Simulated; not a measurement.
**MgBH (triplet): PBE, BLYP, r2SCAN, B97M-V, PBE0, B3LYP over vertical spin and charge gaps, def2-QZVPP**

How well do these functionals follow the top wave-function level for MgBH (triplet) over vertical spin and charge gaps?

Computed with an electronic-structure code, Gaussian basis. Level: def2-QZVPP, all electrons in the functionals.

The runs, in order: PBE, BLYP, r2SCAN, B97M-V, PBE0, B3LYP, at charge 0, triplet; charge 0, singlet; charge 0, quintet; charge 1, doublet; charge 1, quartet.

2 further runs of the same task are left out: 2 set aside as unsound or not needed.

## Step 1: What is computed

The geometry is a PBE0/def2-TZVP stationary point (not a proven minimum).

3 atoms, charge 0, spin multiplicity 3.

Atoms are counted from 1 here; the program's logs count them from 0.

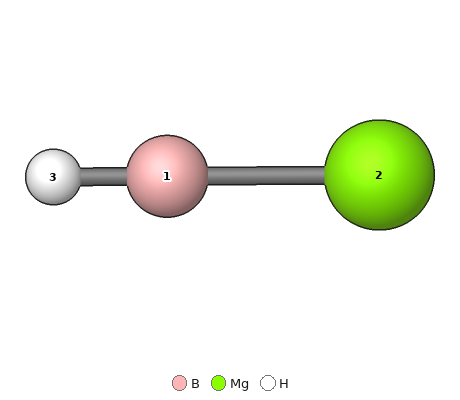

The geometry (boron pink, magnesium green, hydrogen white); atoms are numbered from 1 in the order of the file.

As a file:

```xyz
3
charge 0, multiplicity 3
B     0.0000    0.0000    0.3450
Mg    0.0000    0.0000   -1.8885
H     0.0000    0.0000    1.5435
```

No dispersion term is added; B97M-V holds VV10 nonlocal correlation. B3LYP takes the VWN-RPA correlation.

The geometry shown and the zero of energy belong to the point charge 0, triplet. The yardstick, UCCSD(T), and other wave-function levels (R restricted, U unrestricted, valence and pair active spaces) come from earlier runs.

## Step 2: PBE, charge 0, triplet

Contents of in.yaml:

```yaml
crystal:
  periodic: [false, false, false]
  atoms:
    - {symbol: B, position_ang: [0.000000, 0.000000, 0.345046]}
    - {symbol: Mg, position_ang: [0.000000, 0.000000, -1.888530]}
    - {symbol: H, position_ang: [0.000000, 0.000000, 1.543484]}
basis:
  gaussian: {orbitals: "def2-QZVPP.json"}
magnetization: {spin_polarized: true, initial_magnetization: 2}
hamiltonian: {xc: {name: PBE}}
output: {orbitals: {seedname: orbitals}}
```

On the command line:

```
$ dft run in.yaml --threads 1 --pin off --events-out ev --progress --plain --max-ram 2393MiB
```

The program printed, cut to the lines that bear on the results:

```text
Functional definition: PBE
  name "PBE"
  cite "Perdew, Burke & Ernzerhof, Phys. Rev. Lett. 77, 3865 (1996) doi:10.1103/PhysRevLett.77.3865"
  parent pbe
[...]
631 factors; their error is unknown
[...]
mean field -6128.69520443 eV, -225.2253945841 hartree, gradient 9.9e-6 eV, S^2 2.004334; 11 other end points of the search recorded, 0 dependent functions left out
reference -6128.69525221 eV, -225.2253963400 hartree; 10, 8 occupied and 140, 142 virtual orbitals, 631 factors
Total energy: -6128.69525221 eV, -225.2253963400 hartree
```

It took 18 s on 1 thread of Intel Xeon Platinum 8259CL at 2.50GHz, shared host; peak memory 0.26 GiB.

From the report: ⟨S²⟩ of the determinant 2.004 (pure triplet: 2.00).

## Step 3: PBE, charge 0, singlet

in.yaml: that of step 2 with these lines changed.

```diff
@@ -8,3 +8,3 @@
   gaussian: {orbitals: "def2-QZVPP.json"}
-magnetization: {spin_polarized: true, initial_magnetization: 2}
+magnetization: {spin_polarized: true, initial_magnetization: 0}
 hamiltonian: {xc: {name: PBE}}
```

Launched as before.

The program printed, cut to the lines that bear on the results:

```text
Functional definition: PBE
  name "PBE"
  cite "Perdew, Burke & Ernzerhof, Phys. Rev. Lett. 77, 3865 (1996) doi:10.1103/PhysRevLett.77.3865"
  parent pbe
[...]
631 factors; their error is unknown
[...]
mean field -6128.58137259 eV, -225.2212113411 hartree, gradient 1.4e-5 eV, S^2 1.004341; 16 other end points of the search recorded, 0 dependent functions left out
reference -6128.58141835 eV, -225.2212130226 hartree; 9, 9 occupied and 141, 141 virtual orbitals, 631 factors
Total energy: -6128.58141835 eV, -225.2212130226 hartree
```

It took 31 s on 1 thread of Intel Xeon Platinum 8259CL at 2.50GHz, shared host; peak memory 0.26 GiB.

From the report: ⟨S²⟩ of the determinant 1.004 (pure singlet: 0.00). The determinant is far from a pure spin state, so its energy mixes those of several spin states (harmless only where they are near-degenerate, as at dissociation).

From charge 0, triplet: +11.0 kJ/mol.

## Step 4: PBE, charge 0, quintet

in.yaml: that of step 3 with these lines changed.

```diff
@@ -8,3 +8,3 @@
   gaussian: {orbitals: "def2-QZVPP.json"}
-magnetization: {spin_polarized: true, initial_magnetization: 0}
+magnetization: {spin_polarized: true, initial_magnetization: 4}
 hamiltonian: {xc: {name: PBE}}
```

The command is unchanged.

The program printed, cut to the lines that bear on the results:

```text
Functional definition: PBE
  name "PBE"
  cite "Perdew, Burke & Ernzerhof, Phys. Rev. Lett. 77, 3865 (1996) doi:10.1103/PhysRevLett.77.3865"
  parent pbe
[...]
631 factors; their error is unknown
[...]
mean field -6126.31894788 eV, -225.1380687664 hartree, gradient 2.6e-5 eV, S^2 6.001778; 0 other end points of the search recorded, 0 dependent functions left out
reference -6126.31899736 eV, -225.1380705848 hartree; 11, 7 occupied and 139, 143 virtual orbitals, 631 factors
Total energy: -6126.31899736 eV, -225.1380705848 hartree
```

It took 3 s on 1 thread of Intel Xeon Platinum 8259CL at 2.50GHz, shared host.

From the report: ⟨S²⟩ of the determinant 6.002 (pure quintet: 6.00).

From charge 0, triplet: +229.3 kJ/mol.

## Step 5: PBE, charge 1, doublet

in.yaml: that of step 4 with these lines changed.

```diff
@@ -8,3 +8,4 @@
   gaussian: {orbitals: "def2-QZVPP.json"}
-magnetization: {spin_polarized: true, initial_magnetization: 4}
+total_charge: 1
+magnetization: {spin_polarized: true, initial_magnetization: 1}
 hamiltonian: {xc: {name: PBE}}
```

Launched as before.

The program printed, cut to the lines that bear on the results:

```text
Functional definition: PBE
  name "PBE"
  cite "Perdew, Burke & Ernzerhof, Phys. Rev. Lett. 77, 3865 (1996) doi:10.1103/PhysRevLett.77.3865"
  parent pbe
[...]
631 factors; their error is unknown
[...]
mean field -6121.89428398 eV, -224.9754653673 hartree, gradient 2.6e-5 eV, S^2 0.758546; 9 other end points of the search recorded, 0 dependent functions left out
reference -6121.89433298 eV, -224.9754671679 hartree; 9, 8 occupied and 141, 142 virtual orbitals, 631 factors
Total energy: -6121.89433298 eV, -224.9754671679 hartree
```

Wall time 15 s (1 thread of Intel Xeon Platinum 8259CL at 2.50GHz, shared host).

From the report: ⟨S²⟩ of the determinant 0.759 (pure doublet: 0.75).

From charge 0, triplet: +656.2 kJ/mol.

## Step 6: PBE, charge 1, quartet

in.yaml: that of step 5 with these lines changed.

```diff
@@ -9,3 +9,3 @@
 total_charge: 1
-magnetization: {spin_polarized: true, initial_magnetization: 1}
+magnetization: {spin_polarized: true, initial_magnetization: 3}
 hamiltonian: {xc: {name: PBE}}
```

Same command.

The program printed, cut to the lines that bear on the results:

```text
Functional definition: PBE
  name "PBE"
  cite "Perdew, Burke & Ernzerhof, Phys. Rev. Lett. 77, 3865 (1996) doi:10.1103/PhysRevLett.77.3865"
  parent pbe
[...]
631 factors; their error is unknown
[...]
mean field -6118.95716876 eV, -224.8675283736 hartree, gradient 2.5e-5 eV, S^2 3.751344; 10 other end points of the search recorded, 0 dependent functions left out
reference -6118.95721973 eV, -224.8675302469 hartree; 10, 7 occupied and 140, 143 virtual orbitals, 631 factors
Total energy: -6118.95721973 eV, -224.8675302469 hartree
```

Run time: 16 s. Hardware: 1 thread of Intel Xeon Platinum 8259CL at 2.50GHz, shared host; peak memory 0.25 GiB.

From the report: ⟨S²⟩ of the determinant 3.751 (pure quartet: 3.75).

From charge 0, triplet: +939.6 kJ/mol.

## Step 7: BLYP, charge 0, triplet

Contents of in.yaml:

```yaml
crystal:
  periodic: [false, false, false]
  atoms:
    - {symbol: B, position_ang: [0.000000, 0.000000, 0.345046]}
    - {symbol: Mg, position_ang: [0.000000, 0.000000, -1.888530]}
    - {symbol: H, position_ang: [0.000000, 0.000000, 1.543484]}
basis:
  gaussian: {orbitals: "def2-QZVPP.json"}
magnetization: {spin_polarized: true, initial_magnetization: 2}
hamiltonian: {xc: {name: BLYP}}
```

Launched as before.

The program printed, cut to the lines that bear on the results:

```text
Functional definition: BLYP
  name "BLYP"
  cite "Becke, Phys. Rev. A 38, 3098 (1988) doi:10.1103/PhysRevA.38.3098"
  cite "Lee, Yang & Parr, Phys. Rev. B 37, 785 (1988) doi:10.1103/PhysRevB.37.785"
[...]
631 factors; their error is unknown
[...]
mean field -6133.18159433 eV, -225.3902663718 hartree, gradient 8.5e-6 eV, S^2 2.004020; 7 other end points of the search recorded, 0 dependent functions left out
reference -6133.18187449 eV, -225.3902766674 hartree; 10, 8 occupied and 140, 142 virtual orbitals, 631 factors
Total energy: -6133.18187449 eV, -225.3902766674 hartree
```

Wall time 17 s (1 thread of Intel Xeon Platinum 8259CL at 2.50GHz, shared host); peak memory 0.26 GiB.

From the report: ⟨S²⟩ of the determinant 2.004 (pure triplet: 2.00).

## Step 8: BLYP, charge 0, singlet

in.yaml: that of step 7 with these lines changed.

```diff
@@ -8,3 +8,3 @@
   gaussian: {orbitals: "def2-QZVPP.json"}
-magnetization: {spin_polarized: true, initial_magnetization: 2}
+magnetization: {spin_polarized: true, initial_magnetization: 0}
 hamiltonian: {xc: {name: BLYP}}
```

Same command.

The program printed, cut to the lines that bear on the results:

```text
Functional definition: BLYP
  name "BLYP"
  cite "Becke, Phys. Rev. A 38, 3098 (1988) doi:10.1103/PhysRevA.38.3098"
  cite "Lee, Yang & Parr, Phys. Rev. B 37, 785 (1988) doi:10.1103/PhysRevB.37.785"
[...]
631 factors; their error is unknown
[...]
mean field -6133.08661699 eV, -225.3867760191 hartree, gradient 1.0e-5 eV, S^2 1.003414; 12 other end points of the search recorded, 0 dependent functions left out
reference -6133.08689649 eV, -225.3867862905 hartree; 9, 9 occupied and 141, 141 virtual orbitals, 631 factors
Total energy: -6133.08689649 eV, -225.3867862905 hartree
```

Wall time 26 s (1 thread of Intel Xeon Platinum 8259CL at 2.50GHz, shared host); peak memory 0.26 GiB.

From the report: ⟨S²⟩ of the determinant 1.003 (pure singlet: 0.00). The determinant is far from a pure spin state, so its energy mixes those of several spin states (harmless only where they are near-degenerate, as at dissociation).

From charge 0, triplet: +9.2 kJ/mol.

## Step 9: BLYP, charge 0, quintet

in.yaml: that of step 8 with these lines changed.

```diff
@@ -8,3 +8,3 @@
   gaussian: {orbitals: "def2-QZVPP.json"}
-magnetization: {spin_polarized: true, initial_magnetization: 0}
+magnetization: {spin_polarized: true, initial_magnetization: 4}
 hamiltonian: {xc: {name: BLYP}}
```

The command is unchanged.

The program printed, cut to the lines that bear on the results:

```text
Functional definition: BLYP
  name "BLYP"
  cite "Becke, Phys. Rev. A 38, 3098 (1988) doi:10.1103/PhysRevA.38.3098"
  cite "Lee, Yang & Parr, Phys. Rev. B 37, 785 (1988) doi:10.1103/PhysRevB.37.785"
[...]
631 factors; their error is unknown
[...]
mean field -6130.45448456 eV, -225.2900469364 hartree, gradient 2.5e-5 eV, S^2 6.001372; 0 other end points of the search recorded, 0 dependent functions left out
reference -6130.45476936 eV, -225.2900574025 hartree; 11, 7 occupied and 139, 143 virtual orbitals, 631 factors
Total energy: -6130.45476936 eV, -225.2900574025 hartree
```

It took 3.5 s on 1 thread of Intel Xeon Platinum 8259CL at 2.50GHz, shared host.

From the report: ⟨S²⟩ of the determinant 6.001 (pure quintet: 6.00).

From charge 0, triplet: +263.1 kJ/mol.

## Step 10: BLYP, charge 1, doublet

in.yaml: that of step 9 with these lines changed.

```diff
@@ -8,3 +8,4 @@
   gaussian: {orbitals: "def2-QZVPP.json"}
-magnetization: {spin_polarized: true, initial_magnetization: 4}
+total_charge: 1
+magnetization: {spin_polarized: true, initial_magnetization: 1}
 hamiltonian: {xc: {name: BLYP}}
```

Launched as before.

The program printed, cut to the lines that bear on the results:

```text
Functional definition: BLYP
  name "BLYP"
  cite "Becke, Phys. Rev. A 38, 3098 (1988) doi:10.1103/PhysRevA.38.3098"
  cite "Lee, Yang & Parr, Phys. Rev. B 37, 785 (1988) doi:10.1103/PhysRevB.37.785"
[...]
631 factors; their error is unknown
[...]
mean field -6126.56241124 eV, -225.1470158797 hartree, gradient 3.8e-5 eV, S^2 0.757831; 9 other end points of the search recorded, 0 dependent functions left out
reference -6126.56270483 eV, -225.1470266691 hartree; 9, 8 occupied and 141, 142 virtual orbitals, 631 factors
Total energy: -6126.56270483 eV, -225.1470266691 hartree
```

It took 16 s on 1 thread of Intel Xeon Platinum 8259CL at 2.50GHz, shared host.

From the report: ⟨S²⟩ of the determinant 0.758 (pure doublet: 0.75).

From charge 0, triplet: +638.7 kJ/mol.

## Step 11: BLYP, charge 1, quartet

in.yaml: that of step 10 with these lines changed.

```diff
@@ -9,3 +9,3 @@
 total_charge: 1
-magnetization: {spin_polarized: true, initial_magnetization: 1}
+magnetization: {spin_polarized: true, initial_magnetization: 3}
 hamiltonian: {xc: {name: BLYP}}
```

The command is unchanged.

The program printed, cut to the lines that bear on the results:

```text
Functional definition: BLYP
  name "BLYP"
  cite "Becke, Phys. Rev. A 38, 3098 (1988) doi:10.1103/PhysRevA.38.3098"
  cite "Lee, Yang & Parr, Phys. Rev. B 37, 785 (1988) doi:10.1103/PhysRevB.37.785"
[...]
631 factors; their error is unknown
[...]
mean field -6123.39333319 eV, -225.0305544098 hartree, gradient 2.7e-5 eV, S^2 3.751404; 11 other end points of the search recorded, 0 dependent functions left out
reference -6123.39362721 eV, -225.0305652146 hartree; 10, 7 occupied and 140, 143 virtual orbitals, 631 factors
Total energy: -6123.39362721 eV, -225.0305652146 hartree
```

It took 17 s on 1 thread of Intel Xeon Platinum 8259CL at 2.50GHz, shared host.

From the report: ⟨S²⟩ of the determinant 3.751 (pure quartet: 3.75).

From charge 0, triplet: +944.4 kJ/mol.

## Step 12: r2SCAN, charge 0, triplet

in.yaml: that of step 11 with these lines changed.

```diff
@@ -8,4 +8,3 @@
   gaussian: {orbitals: "def2-QZVPP.json"}
-total_charge: 1
-magnetization: {spin_polarized: true, initial_magnetization: 3}
-hamiltonian: {xc: {name: BLYP}}
+magnetization: {spin_polarized: true, initial_magnetization: 2}
+hamiltonian: {xc: {name: r2SCAN}}
```

Launched as before.

The program printed, cut to the lines that bear on the results:

```text
Functional definition: r2SCAN
  name "r2SCAN"
  cite "Furness, Kaplan, Ning, Perdew & Sun, J. Phys. Chem. Lett. 11, 8208 (2020) doi:10.1021/acs.jpclett.0c02405"
  cite "Furness, Kaplan, Ning, Perdew & Sun, J. Phys. Chem. Lett. 11, 9248 (2020) doi:10.1021/acs.jpclett.0c03077"
  parent r2scan
[...]
631 factors; their error is unknown
[...]
mean field -6132.10972564 eV, -225.3508759238 hartree, gradient 3.6e-6 eV, S^2 2.010040; 7 other end points of the search recorded, 0 dependent functions left out
reference -6132.10975016 eV, -225.3508768250 hartree; 10, 8 occupied and 140, 142 virtual orbitals, 631 factors
Total energy: -6132.10975016 eV, -225.3508768250 hartree
```

Wall time 35 s (1 thread of Intel Xeon Platinum 8259CL at 2.50GHz, shared host); peak memory 0.34 GiB.

From the report: ⟨S²⟩ of the determinant 2.010 (pure triplet: 2.00).

## Step 13: r2SCAN, charge 0, singlet

in.yaml: that of step 12 with these lines changed.

```diff
@@ -8,3 +8,3 @@
   gaussian: {orbitals: "def2-QZVPP.json"}
-magnetization: {spin_polarized: true, initial_magnetization: 2}
+magnetization: {spin_polarized: true, initial_magnetization: 0}
 hamiltonian: {xc: {name: r2SCAN}}
```

Same command.

The program printed, cut to the lines that bear on the results:

```text
Functional definition: r2SCAN
  name "r2SCAN"
  cite "Furness, Kaplan, Ning, Perdew & Sun, J. Phys. Chem. Lett. 11, 8208 (2020) doi:10.1021/acs.jpclett.0c02405"
  cite "Furness, Kaplan, Ning, Perdew & Sun, J. Phys. Chem. Lett. 11, 9248 (2020) doi:10.1021/acs.jpclett.0c03077"
  parent r2scan
[...]
631 factors; their error is unknown
[...]
mean field -6131.98773752 eV, -225.3463929435 hartree, gradient 9.7e-6 eV, S^2 1.009612; 13 other end points of the search recorded, 0 dependent functions left out
reference -6131.98776414 eV, -225.3463939214 hartree; 9, 9 occupied and 141, 141 virtual orbitals, 631 factors
Total energy: -6131.98776414 eV, -225.3463939214 hartree
```

It took 57 s on 1 thread of Intel Xeon Platinum 8259CL at 2.50GHz, shared host; peak memory 0.33 GiB.

From the report: ⟨S²⟩ of the determinant 1.010 (pure singlet: 0.00). The determinant is far from a pure spin state, so its energy mixes those of several spin states (harmless only where they are near-degenerate, as at dissociation).

From charge 0, triplet: +11.8 kJ/mol.

## Step 14: r2SCAN, charge 0, quintet

in.yaml: that of step 13 with these lines changed.

```diff
@@ -8,3 +8,3 @@
   gaussian: {orbitals: "def2-QZVPP.json"}
-magnetization: {spin_polarized: true, initial_magnetization: 0}
+magnetization: {spin_polarized: true, initial_magnetization: 4}
 hamiltonian: {xc: {name: r2SCAN}}
```

Launched as before.

The program printed, cut to the lines that bear on the results:

```text
Functional definition: r2SCAN
  name "r2SCAN"
  cite "Furness, Kaplan, Ning, Perdew & Sun, J. Phys. Chem. Lett. 11, 8208 (2020) doi:10.1021/acs.jpclett.0c02405"
  cite "Furness, Kaplan, Ning, Perdew & Sun, J. Phys. Chem. Lett. 11, 9248 (2020) doi:10.1021/acs.jpclett.0c03077"
  parent r2scan
[...]
631 factors; their error is unknown
[...]
mean field -6130.03376627 eV, -225.2745858243 hartree, gradient 3.7e-5 eV, S^2 6.002772; 0 other end points of the search recorded, 0 dependent functions left out
reference -6130.03379074 eV, -225.2745867235 hartree; 11, 7 occupied and 139, 143 virtual orbitals, 631 factors
Total energy: -6130.03379074 eV, -225.2745867235 hartree
```

Wall time 5.5 s (1 thread of Intel Xeon Platinum 8259CL at 2.50GHz, shared host).

From the report: ⟨S²⟩ of the determinant 6.003 (pure quintet: 6.00).

From charge 0, triplet: +200.3 kJ/mol.

## Step 15: r2SCAN, charge 1, doublet

in.yaml: that of step 14 with these lines changed.

```diff
@@ -8,3 +8,4 @@
   gaussian: {orbitals: "def2-QZVPP.json"}
-magnetization: {spin_polarized: true, initial_magnetization: 4}
+total_charge: 1
+magnetization: {spin_polarized: true, initial_magnetization: 1}
 hamiltonian: {xc: {name: r2SCAN}}
```

The command is unchanged.

The program printed, cut to the lines that bear on the results:

```text
Functional definition: r2SCAN
  name "r2SCAN"
  cite "Furness, Kaplan, Ning, Perdew & Sun, J. Phys. Chem. Lett. 11, 8208 (2020) doi:10.1021/acs.jpclett.0c02405"
  cite "Furness, Kaplan, Ning, Perdew & Sun, J. Phys. Chem. Lett. 11, 9248 (2020) doi:10.1021/acs.jpclett.0c03077"
  parent r2scan
[...]
631 factors; their error is unknown
[...]
mean field -6125.21460508 eV, -225.0974849171 hartree, gradient 1.9e-5 eV, S^2 0.774112; 9 other end points of the search recorded, 0 dependent functions left out
reference -6125.21462349 eV, -225.0974855935 hartree; 9, 8 occupied and 141, 142 virtual orbitals, 631 factors
Total energy: -6125.21462349 eV, -225.0974855935 hartree
```

Wall time 26 s (1 thread of Intel Xeon Platinum 8259CL at 2.50GHz, shared host); peak memory 0.29 GiB.

From the report: ⟨S²⟩ of the determinant 0.774 (pure doublet: 0.75).

From charge 0, triplet: +665.3 kJ/mol.

## Step 16: r2SCAN, charge 1, quartet

in.yaml: that of step 15 with these lines changed.

```diff
@@ -9,3 +9,3 @@
 total_charge: 1
-magnetization: {spin_polarized: true, initial_magnetization: 1}
+magnetization: {spin_polarized: true, initial_magnetization: 3}
 hamiltonian: {xc: {name: r2SCAN}}
```

The command is unchanged.

The program printed, cut to the lines that bear on the results:

```text
Functional definition: r2SCAN
  name "r2SCAN"
  cite "Furness, Kaplan, Ning, Perdew & Sun, J. Phys. Chem. Lett. 11, 8208 (2020) doi:10.1021/acs.jpclett.0c02405"
  cite "Furness, Kaplan, Ning, Perdew & Sun, J. Phys. Chem. Lett. 11, 9248 (2020) doi:10.1021/acs.jpclett.0c03077"
  parent r2scan
[...]
631 factors; their error is unknown
[...]
mean field -6122.55583579 eV, -224.9997769480 hartree, gradient 2.4e-5 eV, S^2 3.752129; 9 other end points of the search recorded, 0 dependent functions left out
reference -6122.55585412 eV, -224.9997776215 hartree; 10, 7 occupied and 140, 143 virtual orbitals, 631 factors
Total energy: -6122.55585412 eV, -224.9997776215 hartree
```

It took 25 s on 1 thread of Intel Xeon Platinum 8259CL at 2.50GHz, shared host; peak memory 0.3 GiB.

From the report: ⟨S²⟩ of the determinant 3.752 (pure quartet: 3.75).

From charge 0, triplet: +921.8 kJ/mol.

## Step 17: B97M-V, charge 0, triplet

in.yaml: that of step 16 with these lines changed.

```diff
@@ -8,4 +8,3 @@
   gaussian: {orbitals: "def2-QZVPP.json"}
-total_charge: 1
-magnetization: {spin_polarized: true, initial_magnetization: 3}
-hamiltonian: {xc: {name: r2SCAN}}
+magnetization: {spin_polarized: true, initial_magnetization: 2}
+hamiltonian: {xc: {name: B97M-V}}
```

The command is unchanged.

The program printed, cut to the lines that bear on the results:

```text
Functional definition: B97M-V
  name "B97M-V"
  cite "Mardirossian & Head-Gordon, J. Chem. Phys. 142, 074111 (2015) doi:10.1063/1.4907719"
  cite "Becke, J. Chem. Phys. 107, 8554 (1997) doi:10.1063/1.475007"
  cite "Vydrov & Van Voorhis, J. Chem. Phys. 133, 244103 (2010) doi:10.1063/1.3521275"
  # Of w^i u^j: cxij and so on, Table III.
[...]
  gx(w, u) = cx00 + cx01*u + cx02*u^2 + (cx10 + cx11*u)*w
[...]
  gos(w, u) = cos00 + cos01*u + cos03*u^3 + cos10*w + cos32*w^3*u^2
[...]
      + integral(e_c_pw_mod_opposite_spin*gos(b97_w_opposite, b97_u_opposite)) + vv10(b, c)
631 factors; their error is unknown
[...]
mean field -6132.32957883 eV, -225.3589553796 hartree, gradient 1.2e-5 eV, S^2 2.004327; 9 other end points of the search recorded, 0 dependent functions left out
reference -6132.32964632 eV, -225.3589578600 hartree; 10, 8 occupied and 140, 142 virtual orbitals, 631 factors
Total energy: -6132.32964632 eV, -225.3589578600 hartree
```

Wall time 58 s (1 thread of Intel Xeon Platinum 8259CL at 2.50GHz, shared host); peak memory 0.39 GiB.

From the report: ⟨S²⟩ of the determinant 2.004 (pure triplet: 2.00).

(Continued in part 2 of 2.)
